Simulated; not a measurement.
# Migration path: V_H in MgH₂

An H vacancy in MgH₂ (P4₂/mnm), in a supercell of 72 atoms. A path for an H atom between two relaxed sites was found by the nudged elastic band method with five images, the highest of which climbs to the saddle (PBEsol). Points are images; the line only guides the eye.

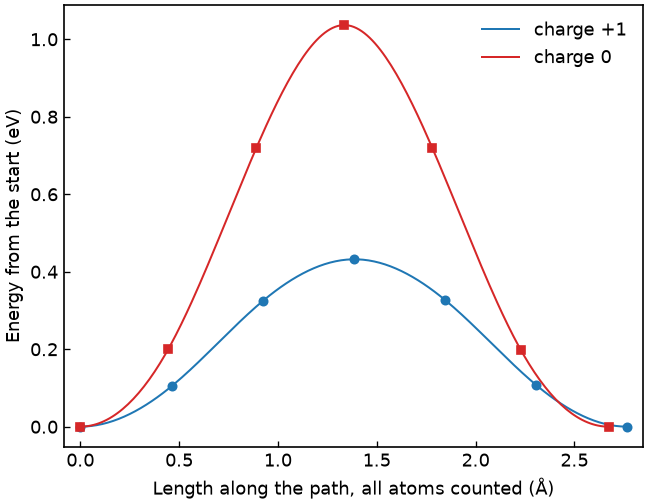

The hop is easiest in charge state +1 and hardest in 0. The barrier in charge state +1 is 0.43 eV, the same both ways to within 0.01 eV. At the highest image the moving H atom is 1.73 Å from its nearest neighbour, a Mg atom, against 1.89 Å at the start. The barrier in charge state 0 is 1.04 eV, the same both ways to within 0.01 eV. With an assumed attempt frequency of 10¹³ per second, that means about 4.4 × 10⁸ hops per second at 500 K in charge state +1. Charged cells stand in a uniform background.

Values given without a source come from calculations.

Wall times of the underlying runs (nudged elastic band, Mg24H47, 71 atoms, k-mesh 1×1×1, cutoff 420 eV), all on 4 threads of Arm Neoverse V2, shared host:

| level | charge | wall time |
| --- | --- | --- |
| PBEsol | +1 | 3.4 min |
| PBEsol, spin-polarised | 0 | 9.3 min |
